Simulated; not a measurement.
# BaZrO3 (Pm-3m): the host for defect calculations

Aim: the runs on the perfect crystal BaZrO3 (Pm-3m) that a defect calculation needs first.

Method: plane-wave PAW DFT, PBEsol; relaxation of the host's cell and atoms, in the first sound run; inputs show where later runs differ.

Experimental background.

“EXAFS study of lead-free relaxor ferroelectric BaTi(1-x)Zr(x)O3 at the Zr K-edge” (2006, arxiv:cond-mat/0602127) reports for BaZrO3, cubic perovskite, by X-ray diffraction (solid-state synthesised powder, 300 K): lattice constant a (cubic cell parameter) 4.192 ± 0.001 Å.

For BaZrO3, cubic perovskite (ceramic, earlier study, 10 K), “Broadband dielectric spectroscopy of Ba(Zr,Ti)O3: dynamics of relaxors and diffuse ferroelectrics” (2013, arxiv:1312.3131) quotes earlier work: static dielectric constant (static permittivity) about 40 [polycrystalline ceramic; value quoted from the authors' earlier paper].

## (1) Set-up

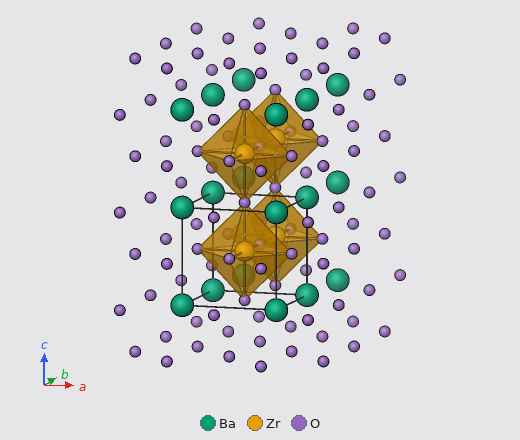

The cell as given, slightly off an axis (barium teal, zirconium orange, oxygen purple). 1×2×2 cells are drawn. Some periodic images of atoms are drawn too.

## (2) Host cell relaxation

Lattice and positions are set free, within the symmetry that the program keeps.

Input file cell/input.yaml:

```yaml
crystal:
  lattice:
    - [4.2123872, 0.0, 0.0]
    - [0.0, 4.2123872, 0.0]
    - [0.0, 0.0, 4.2123872]
  atoms:
    - { symbol: Ba, position: [0.0, 0.0, 0.0] }
    - { symbol: Zr, position: [0.5, 0.5, 0.5] }
    - { symbol: O, position: [0.5, 0.0, 0.5] }
    - { symbol: O, position: [0.5, 0.5, 0.0] }
    - { symbol: O, position: [0.0, 0.5, 0.5] }
basis:
  ecutwfc: 420
  xc_grid: 2
hamiltonian:
  xc: pbesol
kpoints:
  mp_grid: { grid: [7, 7, 7] }
scf:
  occupations: { method: fixed }
  max_iter: 100
relax:
  f_tol: 0.005
  max_steps: 60
  cell: {}
output:
  forces: true
  stress: true
checkpoint:
  write: "../cell.run"
  compress: false
  write_wavefunctions: false
  write_every: 100000
```

Launch:

```
dft run input.yaml --threads 4 --pin off --max-ram 6594MiB --backend cpu --events-out ev --progress --plain --runs-dir out
```

Numbers of over 12 decimals in the logs are rounded to 6 here.

Log:

```text
[... repeated set-up lines and file paths are left out, and long positions are rounded to six places ...]
Engine: dft, aarch64-unknown-linux-gnu
Pseudopotentials: kind: paw
Pseudopotential: Ba, paw, valence charge 10, recommended cutoff 420 eV (normal), Ba.paw
Pseudopotential: Zr, paw, valence charge 12, recommended cutoff 420 eV (normal), Zr.paw
Pseudopotential: O, paw, valence charge 6, recommended cutoff 420 eV (normal), O.paw
Functional definition: PBEsol
  exchange = pbesol_x
  correlation = pbesol_c
Crystal: 5 atoms, lattice volume = 74.745 Å³
Basis set: ecut = 420 eV, 1419 PW (Γ), exchange–correlation on 60×60×60 points (8 copies of the dense FFT grid, shifted against one another)
Bands: 25, of which v1, the nominal top of the filled ones, is band 20 counted from 1 (19 counted from 0)
Symmetry: 48 space group operations
Space group: Pm-3m (ITA 221), of the structure as read, at distance tolerance 4.2e-5 Å
k-points: 20 of 343
Non-local potential: Ba, projectors of the file, l = 0: 3, l = 1: 2, l = 2: 2, l = 3: 2
Non-local potential: Zr, projectors of the file, l = 0: 3, l = 1: 2, l = 2: 2, l = 3: 2
Non-local potential: O, projectors of the file, l = 0: 2, l = 1: 2, l = 2: 1
PAW form: soft (Blöchl's): semilocal exchange-correlation on the pseudo side does not see the compensation charge
PAW frozen core: Ba, regenerated for the run's functional, and the local potential with it (the file was generated under x = pbe(κ = 0.804, μ = 0.219515), c = pbe(β = 0.066725))
PAW frozen core: Zr, regenerated for the run's functional, and the local potential with it (the file was generated under x = pbe(κ = 0.804, μ = 0.219515), c = pbe(β = 0.066725))
PAW frozen core: O, regenerated for the run's functional, and the local potential with it (the file was generated under x = pbe(κ = 0.804, μ = 0.219515), c = pbe(β = 0.066725))
PAW one-centre angular grid: Ba, 194 points (default); XC on 64 Gauss nodes
PAW one-centre angular grid: Zr, 590 points (default); XC on 64 Gauss nodes
PAW one-centre angular grid: O, 110 points (default); XC on 64 Gauss nodes
Initial density: superposition of atomic densities (neutral atoms: chi_scale 0, normalization atom), corrected by the library's trained network
Initial wavefunctions: pseudopotential atomic-orbital guess
Functional: x = pbesol(κ = 0.804, μ = 0.123457), c = pbesol(β = 0.046)
SCF iter   1: F=—  HF=-11683.014604 eV  |F-HF|=—  |Δ(HF+E_count)|=         —  Δρ=1.60e-2  dr2=1.66e-1  ethr=1.77e-3  ⟨swp⟩=4.5  Hψ=2155  notcnv=0  defer=44
preconditioner: auto → Resta (q_TF=auto, 2.458 Å⁻¹)  ε∞=3.8  [insulator: Δε(μ)=2.943 eV  Ē_g=15.915 eV  n_scr=18 (ndim 8)  ℏωp=26.5 eV  f_vac=0.000  ε∞_Penn≈3.8]
SCF iter   2: F=—  HF=-11682.977789 eV  |F-HF|=—  |Δ(HF+E_count)|=   3.68e-2  Δρ=5.13e-3  dr2=1.35e-2  ethr=4.14e-4  ⟨swp⟩=2.1  Hψ=975  notcnv=0  defer=51
SCF iter   3: F=—  HF=-11682.974672 eV  |F-HF|=—  |Δ(HF+E_count)|=   3.12e-3  Δρ=1.16e-3  dr2=7.87e-4  ethr=3.38e-5  ⟨swp⟩=2.2  Hψ=823  notcnv=0  defer=56
SCF iter   4: F=—  HF=-11682.974649 eV  |F-HF|=—  |Δ(HF+E_count)|=   2.22e-5  Δρ=1.55e-4  dr2=1.15e-5  ethr=1.97e-6  ⟨swp⟩=2.0  Hψ=925  notcnv=0  defer=55
SCF iter   5: F=—  HF=-11682.974670 eV  |F-HF|=—  |Δ(HF+E_count)|=   2.03e-5  Δρ=3.89e-5  dr2=1.21e-6  ethr=2.87e-8  ⟨swp⟩=2.0  Hψ=860  notcnv=0  defer=22
SCF iter   6: F=-11682.974670 eV  HF=-11682.974670 eV  |F-HF|=7.85e-8  |Δ(HF+E_count)|=   1.19e-7  Δρ=1.04e-5  dr2=7.30e-8  ethr=2.50e-10  ⟨swp⟩=3.9  Hψ=2240  notcnv=0
SCF 1 converged in 6 iterations: F = -11682.974670 eV  dr2 = 7.30e-8
  greatest PAW one-centre occupation: 0.996 electrons in one spin orbital (limit 2), on the Zr atom at site 1 (counted from 0), in its partial waves of l = 0
relax step   1: F+E_penalty+E_count = -11682.97466971 eV  Δ(F+E_penalty+E_count) = +0.000e0 eV  max|allowed force component| = 1.817e-29 eV/Å  Δτ_max = 0.0000 Å  P = -3.520 GPa  Ω = 74.745 Å³  (6 SCF iters, dr2 threshold 1.00e-7 eV, accepted)
[... the SCF cycles and remarks between the steps are left out from here to the last step ...]
relax step   2: F+E_penalty+E_count = -11682.99554804 eV  Δ(F+E_penalty+E_count) = -2.088e-2 eV  max|allowed force component| = 2.161e-29 eV/Å  Δτ_max = 0.0000 Å  P = +2.088 GPa  Ω = 72.234 Å³  energy of the carried Pulay correction = +8.368e-3 eV  (5 SCF iters, dr2 threshold 5.00e-7 eV, accepted)
relax step   3: F+E_penalty+E_count = -11682.99816047 eV  Δ(F+E_penalty+E_count) = -2.612e-3 eV  max|allowed force component| = 1.204e-29 eV/Å  Δτ_max = 0.0000 Å  P = -0.070 GPa  Ω = 73.149 Å³  energy of the carried Pulay correction = +5.287e-3 eV  (5 SCF iters, dr2 threshold 5.00e-7 eV, accepted)
relax step   4: F+E_penalty+E_count = -11682.99826779 eV  Δ(F+E_penalty+E_count) = -1.073e-4 eV  max|allowed force component| = 3.971e-30 eV/Å  Δτ_max = 0.0000 Å  P = -0.001 GPa  Ω = 73.119 Å³  energy of the carried Pulay correction = +5.387e-3 eV  (4 SCF iters, dr2 threshold 1.23e-8 eV, accepted)
relax step   5: F+E_penalty+E_count = -11682.99323112 eV  Δ(F+E_penalty+E_count) = +5.037e-3 eV  max|allowed force component| = 4.786e-30 eV/Å  Δτ_max = 0.0000 Å  P = -0.117 GPa  Ω = 73.119 Å³  stress off target by 1.17e-1 GPa  SCF on the basis re-selected at this cell (its energy is not comparable with the rows above)  (5 SCF iters)
relax step   6: F+E_penalty+E_count = -11682.99342301 eV  Δ(F+E_penalty+E_count) = -1.919e-4 eV  max|allowed force component| = 4.228e-29 eV/Å  Δτ_max = 0.0000 Å  P = -0.001 GPa  Ω = 73.068 Å³  energy of the carried Pulay correction = +1.730e-4 eV  (4 SCF iters, dr2 threshold 3.43e-8 eV, accepted)
iter 1 solved again at ethr=1.42e-7 eV; its pass at ethr=3.10e-3 eV (dr2=5.69e-5 eV) is discarded
SCF iter   1: F=—  HF=-11682.993367 eV  |F-HF|=—  |Δ(HF+E_count)|=         —  Δρ=7.89e-6  dr2=1.13e-8  ethr=1.42e-7  ⟨swp⟩=3.0  Hψ=3434  notcnv=0  defer=55
eigensolver tolerance schedule: the retry pair's looser diagonalisation over-reported the residual by 5014.41 of it (diagonalisation noise at 0.30 of the residual, at the tolerance the schedule requests for it); [...]
SCF iter   2: F=—  HF=-11682.993370 eV  |F-HF|=—  |Δ(HF+E_count)|=   2.67e-6  Δρ=3.48e-6  dr2=3.39e-9  ethr=2.84e-11  ⟨swp⟩=3.2  Hψ=1271  notcnv=0  defer=43
SCF iter   3: F=—  HF=-11682.993370 eV  |F-HF|=—  |Δ(HF+E_count)|=  7.75e-10  Δρ=2.35e-6  dr2=1.37e-9  ethr=8.48e-12  ⟨swp⟩=1.1  Hψ=483  notcnv=0  defer=43
SCF iter   4: F=—  HF=-11682.993370 eV  |F-HF|=—  |Δ(HF+E_count)|=   1.01e-9  Δρ=8.30e-7  dr2=4.19e-10  ethr=3.41e-12  ⟨swp⟩=2.5  Hψ=850  notcnv=0  defer=43
SCF iter   5: F=-11682.993370 eV  HF=-11682.993370 eV  |F-HF|=7.28e-12  |Δ(HF+E_count)|=  7.46e-11  Δρ=3.12e-7  dr2=2.37e-11  ethr=1.00e-12  ⟨swp⟩=4.0  Hψ=2104  notcnv=0
SCF 7 converged in 5 iterations: F = -11682.993370 eV  dr2 = 2.37e-11
relax step   7: F+E_penalty+E_count = -11682.99336977 eV  Δ(F+E_penalty+E_count) = +5.324e-5 eV  max|allowed force component| = 6.090e-29 eV/Å  Δτ_max = 0.0000 Å  P = -0.003 GPa  Ω = 73.068 Å³  stress off target by 3.08e-3 GPa  SCF on the basis re-selected at this cell (its energy is not comparable with the rows above)  (5 SCF iters)
basis re-selected at this cell: Δ(F+E_penalty+E_count) = +5.324e-5 eV, ΔP = -0.002 GPa vs the last step (what re-selecting the basis moved, of the pressure what is left beyond the Pulay correction that the steps carried, after the strain that the cell walked [...]
SCF converged after 5 iterations
Free energy (F): -11682.993370 eV
Harris-Foulkes:  -11682.993370 eV  (|F-HF|=7.28e-12)
Internal energy: -11682.993370 eV  (E = F + TS)
E sigma→0 (E₀):  -11682.993370 eV
Fermi energy:    9.717504 eV
--- Per-component energies (eV) ---
  E_band       = -91.313712
  E_kinetic    = 1031.513986
  E_local      = -1928.742755  (includes V_loc(G=0)·N_el)
  E_nonlocal   = 279.851943
  E_hartree    = 680.774612
  E_xc         = -550.301032
  E_vxc        = -612.197315  (∫ρ·V_xc dr)
  E_paw        = -8495.846905  (= ΣΔE_a)
  E_vpaw       = -223.296078  (= ΣTr[D̂ρ^β])
  E_aug_tail   = 0.007365  (compensation charges beyond the density's cutoff)
  E_ewald      = -2700.673601
  E_core_change = 0.423017  (= ΣΔE_core)
  E_smearing   = -0.000000  (= −TS)
  E_closure    = -0.000000  (closes the sum)
  Σ components = -11682.993370   (vs F -11682.993370, Δ=0.00e0)
--- Forces (eV/Å), atoms counted from 1 ---
  atom   1  Ba     0.00000000    -0.00000000     0.00000000
  atom   2  Zr    -0.00000000     0.00000000    -0.00000000
  atom   3  O      0.00000000     0.00000000     0.00000000
  atom   4  O     -0.00000000    -0.00000000     0.00000000
  atom   5  O     -0.00000000     0.00000000     0.00000000
  max |Σ_I F_I| component: 7.42e-29 eV/Å
--- Stress (GPa, compression-positive) ---
       -0.003077      -0.000000      -0.000000
       -0.000000      -0.003077       0.000000
       -0.000000       0.000000      -0.003077
  P = ⅓ Tr σ = -0.0031 GPa (-0.031 kbar)
--- Relaxed structure (5 steps of the walk, 5 accepted, 2 SCFs on fresh bases) ---
  F+E_penalty+E_count = -11682.99336977 eV   max|allowed force component| = 6.090e-29 eV/Å   (the final SCF, on the basis selected at the relaxed cell)
  cell:  # Å, volume = 73.0680 Å³
    - [4.180637, 0, 0]
    - [0, 4.180637, 0]
    - [0, 0.0, 4.180637]
  atoms:
    - { symbol: Ba, position: [0, 0, 0] }
    - { symbol: Zr, position: [0.500000, 0.500000, 0.500000] }
    - { symbol: O, position: [0.500000, 0, 0.500000] }
    - { symbol: O, position: [0.500000, 0.500000, 0] }
    - { symbol: O, position: [0, 0.500000, 0.500000] }
```

It took 3.5 s on 4 threads of Arm Neoverse V2, shared host; peak memory 0.41 GiB.

Relaxation path:

```
step  energy less that of the first step (eV)  largest force component (eV/Å)  pressure (GPa)  volume (Å³)
   1                                   0.0000                          0.0000           -3.52        74.75
   2                                  -0.0209                          0.0000            2.09        72.23
   3                                  -0.0235                          0.0000           -0.07        73.15
   4                                  -0.0236                          0.0000            0.00        73.12
   5                                  -0.0186                          0.0000           -0.12        73.12
   6                                  -0.0188                          0.0000            0.00        73.07
  7*                                  -0.0187                          0.0000            0.00        73.07
```

Relaxation steps marked * repeat the geometry before them on a plane-wave basis chosen anew for their cell, so energy and pressure can jump there. The log counts 2 steps on a newly chosen plane-wave basis, not all of them marked here; energy and pressure can jump at such steps.

Forces are held to the 48 operations that the run works with; a distortion that breaks them can't arise in this run.

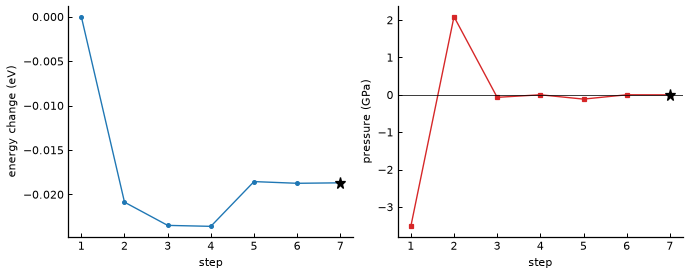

Energy and pressure along the relaxation. Stars mark steps on a basis chosen anew.

```csv
"conventional cell, symmetrised",before,after,change
a (Å),4.212,4.181,-0.8 %
b (Å),4.212,4.181,-0.8 %
c (Å),4.212,4.181,-0.8 %
volume (Å³/atom),14.95,14.61,-2.2 %
```

The relaxed structure:

```xyz
5
Lattice="4.1806 0.0000 0.0000 0.0000 4.1806 0.0000 0.0000 0.0000 4.1806" Properties=species:S:1:pos:R:3 pbc="T T T"
Ba    0.0000    0.0000    0.0000
Zr    2.0903    2.0903    2.0903
O     2.0903    0.0000    2.0903
O     2.0903    2.0903    0.0000
O     0.0000    2.0903    2.0903
```

This step gave:

```yaml
pressure: -0.003077 GPa
```

The relaxation ends with a pressure of 0.00 GPa.

## (3) Dielectric tensors of the host

The response to a uniform electric field gives the electronic dielectric tensor.

This step: plane-wave PAW DFPT, PBEsol; dielectric tensors, Born charges and zone-centre modes of the host.

Input file eps/input.yaml:

```yaml
crystal:
  lattice:
    - [4.1806367287, 0.0, 0.0]
    - [0.0, 4.1806367287, 0.0]
    - [0.0, 0.0, 4.1806367287]
  atoms:
    - { symbol: Ba, position: [0.0, 0.0, 0.0] }
    - { symbol: Zr, position: [0.5, 0.5, 0.5] }
    - { symbol: O, position: [0.5, 0.0, 0.5] }
    - { symbol: O, position: [0.5, 0.5, 0.0] }
    - { symbol: O, position: [0.0, 0.5, 0.5] }
basis:
  ecutwfc: 420
hamiltonian:
  xc: pbesol
kpoints:
  mp_grid: { grid: [6, 6, 6] }
scf:
  occupations: { method: fixed }
  max_iter: 100
phonons:
  method: dfpt
  dielectric: true
  rigid_motions: translations
```

Log:

```text
[...]
Crystal: 5 atoms, lattice volume = 73.068 Å³
Basis set: ecut = 420 eV, 1365 PW (Γ), exchange–correlation on 60×60×60 points (8 copies of the dense FFT grid, shifted against one another)
Bands: 25, of which v1, the nominal top of the filled ones, is band 20 counted from 1 (19 counted from 0)
Symmetry: 48 space group operations
k-points: 80 of 216 (irreducible under 2 space group operations, time reversal used)
[...]
SCF iter   1: F=—  HF=-11683.032300 eV  |F-HF|=—  |Δ(HF+E_count)|=         —  Δρ=1.60e-2  dr2=1.61e-1  ethr=1.77e-3  ⟨swp⟩=4.5  Hψ=8652  notcnv=0  defer=169
[...]
SCF iter   8: F=-11682.993114 eV  HF=-11682.993114 eV  |F-HF|=0.00e0  |Δ(HF+E_count)|=   1.03e-9  Δρ=1.59e-7  dr2=1.38e-11  ethr=1.00e-12  ⟨swp⟩=12.8  Hψ=15200  notcnv=0
SCF 1 converged in 8 iterations: F = -11682.993114 eV  dr2 = 1.38e-11
[...]
DFPT response loops at Γ: preconditioner auto → none (the input reference at scf.mixing.eps_inf says where Resta's filter doesn't serve); β = 0.50; Broyden in place of MSR1
── the response to a field inside a basis, on 6×6×6 k-points: an SCF that follows is theirs, and a resumed run solves both again ──
Bands: 21, of which v1, the nominal top of the filled ones, is band 20 counted from 1 (19 counted from 0)
k-points: 10 of 216
[...]
Eigensolver: Dense (10 Hₖ)
SCF iter   1: F=—  HF=-11682.992556 eV  |F-HF|=—  |Δ(HF+E_count)|=         —  Δρ=4.94e-4  dr2=3.12e-5  ethr=1.00e-1
[...]
SCF iter   4: F=-11682.992558 eV  HF=-11682.992558 eV  |F-HF|=4.09e-9  |Δ(HF+E_count)|=   3.89e-7  Δρ=4.31e-6  dr2=1.08e-8  ethr=3.08e-9
SCF 1 converged in 4 iterations: F = -11682.992558 eV  dr2 = 1.08e-8
[...]
SCF converged after 8 iterations
Free energy (F): -11682.993114 eV
[...]
Internal energy: -11682.993114 eV  (E = F + TS)
E sigma→0 (E₀):  -11682.993114 eV
Fermi energy:    9.774141 eV
[...]
--- Band table (eV; the first three rows and the last of 80) ---
[...]
[... further k-points left out ...]
--- Phonons (Γ-DFPT): 4 representative perturbations + reference, on 80 of 216 k-points (Σ response iterations 13) ---
  k mesh reduced under 2 symmetry operations, with k and −k counted as one. Each operation leaves every solved perturbation unchanged. A smaller set is not considered because the run solves the response to a homogeneous field
  ASR residual: 1.482e-4 → 0.000e0 eV/Å²; symmetrization residual: 3.893e-6 eV/Å²
  ASR residual per site (eV/Å²): 4.22e-5 1.48e-4 3.25e-5 3.25e-5 3.25e-5
  Γ frequencies (cm⁻¹): 0.00 0.00 0.00 87.95 87.95 87.95 174.02 174.02 174.02 188.48 188.48 188.48 502.19 502.19 502.19
  ε∞ (high-frequency dielectric tensor):
        4.932976     0.000000     0.000000
        0.000000     4.932976     0.000000
        0.000000     0.000000     4.932976
  ε⁰ (static dielectric tensor: ions relaxed, cell fixed):
       75.560895     0.000000     0.000000
        0.000000    75.560895     0.000000
        0.000000     0.000000    75.560895
  ε⁰ − ε∞ (ionic part):
       70.627918     0.000000     0.000000
        0.000000    70.627918     0.000000
        0.000000     0.000000    70.627918
  softest optical mode at Γ: 87.95 cm⁻¹; the repairs (sum rule, projections) moved no ω² at Γ by more than (1.24 cm⁻¹)²
  Born effective charges Z* (e; rows j = field, columns β = displacement):
    site 0:
         2.74996   -0.00000   -0.00000
        -0.00000    2.74996    0.00000
        -0.00000   -0.00000    2.74996
    site 1:
         6.09985   -0.00000   -0.00000
        -0.00000    6.09985    0.00000
        -0.00000   -0.00000    6.09985
    site 2:
        -2.01803   -0.00000    0.00000
         0.00000   -4.81376    0.00000
         0.00000    0.00000   -2.01803
    site 3:
        -2.01803    0.00000   -0.00000
        -0.00000   -2.01803    0.00000
        -0.00000   -0.00000   -4.81376
    site 4:
        -4.81376    0.00000   -0.00000
         0.00000   -2.01803    0.00000
        -0.00000   -0.00000   -2.01803
  Z* charge neutrality: 1.108e-2 e pre-enforcement
  solved inside a basis spanned on kpoints, on 6×6×6 k-points, its susceptibility summed on 10×10×10: ε∞ is read to err by 1.6e-2, Z* by 3.4e-2 e (field_mesh: kpoints solves on kpoints); Z* is corrected for what the basis lacks
  optical modes at Γ without the LO–TO term, one row a degenerate level:
      ω (cm⁻¹)  modes    IR ((D/Å)²/amu)
         87.95      3            39.7875
        174.02      3             0.0000
        188.48      3            66.5293
        502.19      3            61.2046
  optical modes at Γ + LO–TO along q̂ = [1.0000, 0.0000, 0.0000]:
      ω (cm⁻¹)  modes    IR ((D/Å)²/amu)
         87.95      2            26.5250
        130.01      1             0.1286
        174.02      3             0.0000
        188.48      2            44.3529
        362.69      1             6.1128
        502.19      2            40.8030
        690.97      1            49.5991
  optical modes at Γ + LO–TO along q̂ = [0.0000, 1.0000, 0.0000]:
      ω (cm⁻¹)  modes    IR ((D/Å)²/amu)
         87.95      2            26.5250
        130.01      1             0.1286
        174.02      3             0.0000
        188.48      2            44.3529
        362.69      1             6.1128
        502.19      2            40.8030
        690.97      1            49.5991
  optical modes at Γ + LO–TO along q̂ = [0.0000, 0.0000, 1.0000]:
      ω (cm⁻¹)  modes    IR ((D/Å)²/amu)
         87.95      2            26.5250
        130.01      1             0.1286
        174.02      3             0.0000
        188.48      2            44.3529
        362.69      1             6.1128
        502.19      2            40.8030
        690.97      1            49.5991
```

Wall time 31 s (4 threads); peak memory 0.99 GiB; 1.9 min of CPU time.

Electronic dielectric tensor:

```
4.93 0.00 0.00
0.00 4.93 0.00
0.00 0.00 4.93
```

Static dielectric tensor:

```
75.56  0.00  0.00
 0.00 75.56  0.00
 0.00  0.00 75.56
```

The electronic dielectric tensor is isotropic, 4.93. The static dielectric tensor is isotropic, 75.56.

## (4) Outcome

| Quantity | Value |
| --- | --- |
| primitive cell vectors, lengths | 4.181, 4.181, 4.181 Å |
| electronic dielectric constant | 4.93 |
| static dielectric constant | 75.56 |
| gap on the k-mesh of the response run (PBEsol) | 3.17 eV |

In words: The cell shrank by 2.2 % in volume. The k-mesh can miss the band edges, so this gap is an upper bound at this level. All at zero temperature.

Calculation against experiment:

| quantity | measured | PBEsol |
| --- | --- | --- |
| lattice constant a (Å) | 4.192 | 4.181 (-0.3 %) |
| static dielectric constant (mean of the tensor) | 40 | 75.56 (+88.9 %) |

Measured values from arxiv:cond-mat/0602127 (2006) and arxiv:1312.3131 (2013).

Verdict: The lattice constant a is off by -0.3 %: good agreement. The static dielectric constant is off by +88.9 %. The grades are ours: good and fair within 0.7 and 1.5 % for the lattice constant a and 10 and 25 % for the static dielectric constant. Zero-point motion and thermal expansion (measured at up to 300 K) are not in the computed lattice constants and static dielectric constant.

[Logs are printed without paths, hosts, clocks, repeated set-up lines and the standing remarks that a program may print on its own settings, such as how far it seeks lower states.]

[Hosts, paths, dates, database ids (printed as entryN), source tags and the programs' standing remarks are cut or masked in the printed files.]

[Runs of the host that timed out are not shown.]

[For some hosts the program warned that the k-mesh of the response run may be too coarse for force constants and the static dielectric constant; such warnings are not always shown.]
